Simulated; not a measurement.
# Native defects of La₂O₃ and their charge

Native defects in La₂O₃ (P3̄m1): a La vacancy (V_La); an O interstitial (O_i), placed in a void with 4 neighbours; a La interstitial (La_i), placed in a void with 4 neighbours; an O vacancy (V_O(1)); an O vacancy (V_O(2)). All were run with PBEsol. Each line is the lowest formation energy of one defect, its slope the charge, its dots the transition levels.

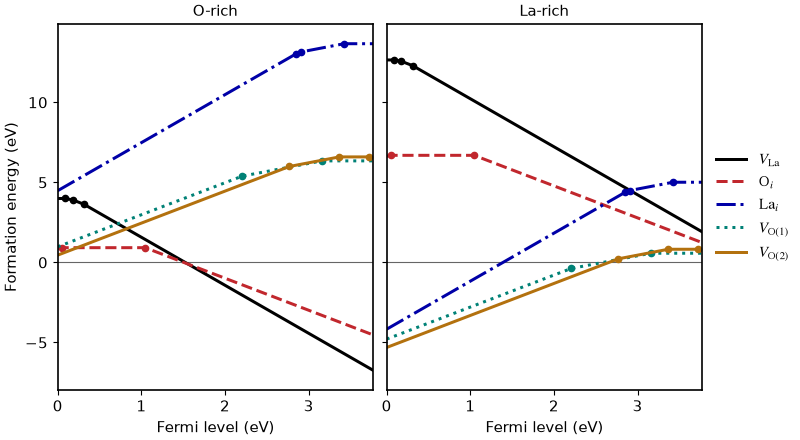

Under O-rich conditions the cheapest of these five at the valence edge is V_O(2) (+2, 0.45 eV) and at the conduction edge V_La (−3, −6.75 eV). The cheapest positive and the cheapest negative defect cost the same with the Fermi level 0.82 eV above the valence edge; with these defects alone it would settle close to there. Under La-rich conditions the cheapest of these five at the valence edge is V_O(2) (+2, −5.31 eV) and at the conduction edge V_O(1) (0, 0.57 eV). Antisites weren't run.

| defect | charge states | transition levels above the valence edge (eV) |
| --- | --- | --- |
| V_La | +1 to −3 | 0/−1 at 0.09, −1/−2 at 0.18 and −2/−3 at 0.31 |
| O_i | +1 to −2 | +1/0 at 0.06 and 0/−2 at 1.05 |
| La_i | +3 to 0 | +3/+2 at 2.85, +2/+1 at 2.90 and +1/0 at 3.42 |
| V_O(1) | +2 to −1 | +2/+1 at 2.21 and +1/0 at 3.16 |
| V_O(2) | +2 to −1 | +2/+1 at 2.77, +1/0 at 3.37 and 0/−1 at 3.72 |

Charged states carry finite-size corrections of up to 1.58 eV. Levels within about 0.2 eV of a band edge can't be told from shallow ones in a cell of 90 atoms. Where a line runs below zero the crystal would take up the defect until the Fermi level has moved. PBEsol gives a gap of 3.77 eV, probably less than the measured one, and it can misplace deep levels by an eV or more. Each limit is set by that element alone; where another compound of these elements is stable, the true range is narrower.

Values given without a source come from calculations.

Measured cost of this study's runs, whether or not they are used above, on shared hosts:

| run | level | formula | atoms | charge | k-mesh | cutoff | hardware | runs | wall time |
| --- | --- | --- | --- | --- | --- | --- | --- | --- | --- |
| cell relaxation | PBEsol | La2O3 | 5 | 0 | 8×8×5 | 420 eV | 1 × NVIDIA GB200 (shared by up to 2 runs) with 32 threads of Arm Neoverse V2 | 1 | 3.9 s |
| DFPT phonons | PBEsol | La2O3 | 5 | 0 | 7×7×4 | 420 eV | 1 × NVIDIA GB200 (shared by up to 2 runs) with 32 threads of Arm Neoverse V2 | 1 | 13 s |
| SCF | PBEsol | La2O3 | 5 to 90 | 0 | 1×1×1 to 8×8×5 | 420 eV | 1 × NVIDIA GB200 (shared by up to 2 runs) with 32 threads of Arm Neoverse V2 | 3 | 0.99 to 3.5 s each |
| relaxation of atoms | PBEsol | La2O3; La35O54 | various | -3 to +1 | 1×1×1 | 420 eV | 1 × NVIDIA GB200 (shared by up to 2 runs) with 32 threads of Arm Neoverse V2 | 6 | 2.5 to 14 s each |
| relaxation of atoms | PBEsol, spin-polarised | La35O54 | 89 | -2 to +1 | 1×1×1 | 420 eV | 1 × NVIDIA GB200 (shared by up to 2 runs) with 32 threads of Arm Neoverse V2 | 5 | 13 to 25 s each |
| SCF and bands | PBEsol | La2O3 | 5 | 0 | 8×8×5 | 420 eV | 1 × NVIDIA GB200 (shared by up to 2 runs) with 32 threads of Arm Neoverse V2 | 2 | 3.4 to 4.8 s each |
| SCF, from a saved state | PBEsol | La35O54 | 89 | -3 to +1 | 2×2×2 | 420 eV | 1 × NVIDIA GB200 (shared by up to 2 runs) with 32 threads of Arm Neoverse V2 | 3 | 5.3 to 6.5 s each |
| SCF, from a saved state | PBEsol, spin-polarised | La35O54 | 89 | 0 | 2×2×2 | 420 eV | 1 × NVIDIA GB200 (shared by up to 2 runs) with 32 threads of Arm Neoverse V2 | 6 | 8.3 to 52 s each |
| SCF and fields at the nuclei, from a saved state | PBEsol, spin-polarised | La35O54 | 89 | -2 to +1 | 2×2×2 | 420 eV | 1 × NVIDIA GB200 (shared by up to 2 runs) with 32 threads of Arm Neoverse V2 | 5 | 12 to 15 s each |
| place-levels (post-processing) | PBEsol | La35O54 | 89 | 0 | – | – | 32 threads of Arm Neoverse V2 | 1 | 1 s |
| relaxation of atoms | PBEsol | La36O55; La2O3; La37O54 | various | -2 to +3 | 1×1×1 | 420 eV | 4 threads of Arm Neoverse V2 | 6 | 48 s to 16 min each |
| relaxation of atoms | PBEsol, spin-polarised | La36O55; La37O54 | 91 | -2 to +2 | 1×1×1 | 420 eV | 4 threads of Arm Neoverse V2 | 7 | 14 to 43 min each |
| SCF and bands | PBEsol | La2O3 | 5 | 0 | 8×8×5 | 420 eV | 4 threads of Arm Neoverse V2 | 4 | 4.3 to 5.3 s each |
| SCF, from a saved state | PBEsol | La36O55; La37O54 | 91 | -2 to +3 | 2×2×2 | 420 eV | 4 threads of Arm Neoverse V2 | 8 | 5.1 to 13 min each |
| SCF and fields at the nuclei, from a saved state | PBEsol, spin-polarised | La36O55; La37O54 | 91 | -2 to +2 | 2×2×2 | 420 eV | 4 threads of Arm Neoverse V2 | 7 | 11 to 16 min each |
| SCF | PBEsol | La2O3 | 90 | 0 | 2×2×2 | 420 eV | 4 threads of Arm Neoverse V2 | 2 | 2.1 to 2.2 min each |
| place-levels (post-processing) | PBEsol | La36O55; La37O54 | 91 | 0 | – | – | 4 threads of Arm Neoverse V2 | 2 | 0.75 to 0.76 s each |
| SCF, from a saved state | PBEsol, spin-polarised | La37O54 | 91 | 0 | 2×2×2 | 420 eV | 4 threads of Arm Neoverse V2 | 4 | 16 to 20 min each |
| relaxation of atoms | PBEsol, spin-polarised | La36O53 | 89 | -1 to +1 | 1×1×1 | 420 eV | 8 threads of Arm Neoverse V1 | 3 | 7.3 to 16 min each |
| relaxation of atoms | PBEsol | La36O53; La2O3 | various | 0 to +2 | 1×1×1 | 420 eV | 8 threads of Arm Neoverse V1 | 3 | 41 s to 2.9 min each |
| SCF and bands | PBEsol | La2O3 | 5 | 0 | 8×8×5 | 420 eV | 8 threads of Arm Neoverse V1 | 2 | 3.2 to 3.4 s each |
| SCF and fields at the nuclei, from a saved state | PBEsol, spin-polarised | La36O53 | 89 | -1 to +1 | 2×2×2 | 420 eV | 8 threads of Arm Neoverse V1 | 3 | 7.6 to 8.7 min each |
| SCF, from a saved state | PBEsol | La36O53 | 89 | 0 to +2 | 2×2×2 | 420 eV | 8 threads of Arm Neoverse V1 | 5 | 3.2 to 4.5 min each |
| SCF | PBEsol | La2O3 | 90 | 0 | 2×2×2 | 420 eV | 8 threads of Arm Neoverse V1 | 1 | 96 s |
| place-levels (post-processing) | PBEsol | La36O53 | 89 | 0 | – | – | 8 threads of Arm Neoverse V1 | 1 | 0.8 s |
| relaxation of atoms | PBEsol, spin-polarised | La36O53 | 89 | -1 to +1 | 1×1×1 | 420 eV | 8 threads of Arm Neoverse V2 | 3 | 4.1 to 13 min each |
| relaxation of atoms | PBEsol | La36O53; La2O3 | various | 0 to +2 | 1×1×1 | 420 eV | 8 threads of Arm Neoverse V2 | 3 | 27 s to 2.5 min each |
| SCF and bands | PBEsol | La2O3 | 5 | 0 | 8×8×5 | 420 eV | 8 threads of Arm Neoverse V2 | 2 | 2.7 to 2.9 s each |
| SCF and fields at the nuclei, from a saved state | PBEsol, spin-polarised | La36O53 | 89 | -1 to +1 | 2×2×2 | 420 eV | 8 threads of Arm Neoverse V2 | 3 | 5.9 to 10 min each |
| SCF, from a saved state | PBEsol | La36O53 | 89 | 0 to +2 | 2×2×2 | 420 eV | 8 threads of Arm Neoverse V2 | 5 | 2.4 to 3.1 min each |
| SCF | PBEsol | La2O3 | 90 | 0 | 2×2×2 | 420 eV | 8 threads of Arm Neoverse V2 | 1 | 70 s |
| place-levels (post-processing) | PBEsol | La36O53 | 89 | 0 | – | – | 8 threads of Arm Neoverse V2 | 1 | 0.6 s |

Each time is that of one step. Some steps read the files of earlier runs, which need not all be listed here.
